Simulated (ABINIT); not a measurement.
System: YSb, space group Fm-3m (No. 225).

Structure:
```cif
data_structure
_symmetry_space_group_name_H-M 'P 1'
_symmetry_Int_Tables_number 1
_cell_length_a 4.3770
_cell_length_b 4.3770
_cell_length_c 4.3770
_cell_angle_alpha 60.000
_cell_angle_beta 60.000
_cell_angle_gamma 60.000
_cell_volume 59.29
loop_
_atom_site_label
_atom_site_type_symbol
_atom_site_fract_x
_atom_site_fract_y
_atom_site_fract_z
_atom_site_occupancy
Sb1 Sb 0.00000 0.00000 0.00000 1
Y1 Y 0.50000 0.50000 0.50000 1
```

Method: plane-wave DFT, no spin polarisation; energies at scaled volumes of the given cell, shape and fractions fixed, counted from the fit's minimum, third-order Birch-Murnaghan fit (ABINIT 10.8.3). Level: PW91.

```tsv
setting	value
k mesh	8×8×8
occupations	Fermi–Dirac
smearing width	0.05 eV
potentials	JTH PAW PBE v2.0
wave cutoff	408.2 eV
program settings	ecut fine grid 816.342 eV
```

Predict the energy against volume. The volume takes the values 27.87, 28.46, 29.05, 29.65, 30.24, 30.83, 31.43 Å³/atom.

A third-order Birch–Murnaghan fit gives V0 = 29.79 Å³/atom, B0 = 61 GPa and B′ = 4.1. The energy is 26.40 meV/atom at volume 27.87 Å³/atom and 15.62 meV/atom at 31.43 Å³/atom; the lowest computed point is at volume 29.65 Å³/atom (0.15 meV/atom), and no other minimum shows.

| volume (Å³/atom) | energy (meV/atom) |
| --- | --- |
| 27.87 | 26.40 |
| 28.46 | 12.20 |
| 29.05 | 3.56 |
| 29.65 | 0.15 |
| 30.24 | 1.30 |
| 30.83 | 6.51 |
| 31.43 | 15.62 |

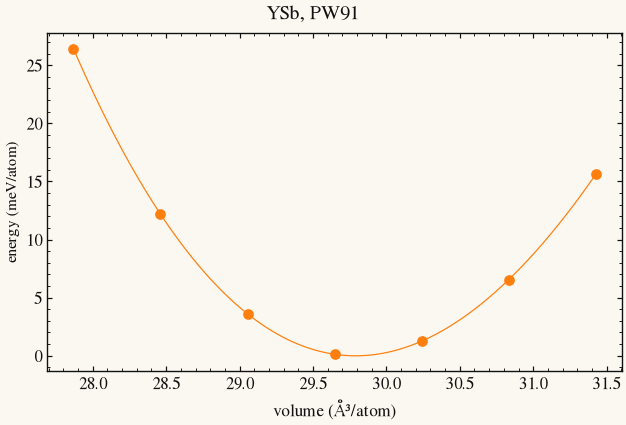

Keep in mind: pressures at fixed basis lie under the slope of the energies; the cutoff is too low for a sound stress, which is left out.

The PW91 equation of state behind this (2 atoms in its input) took 2.4 min of wall time on one thread of Arm Neoverse V1. Command: `abinit run.abi > log 2>&1`. The host was shared, so the time is rough.
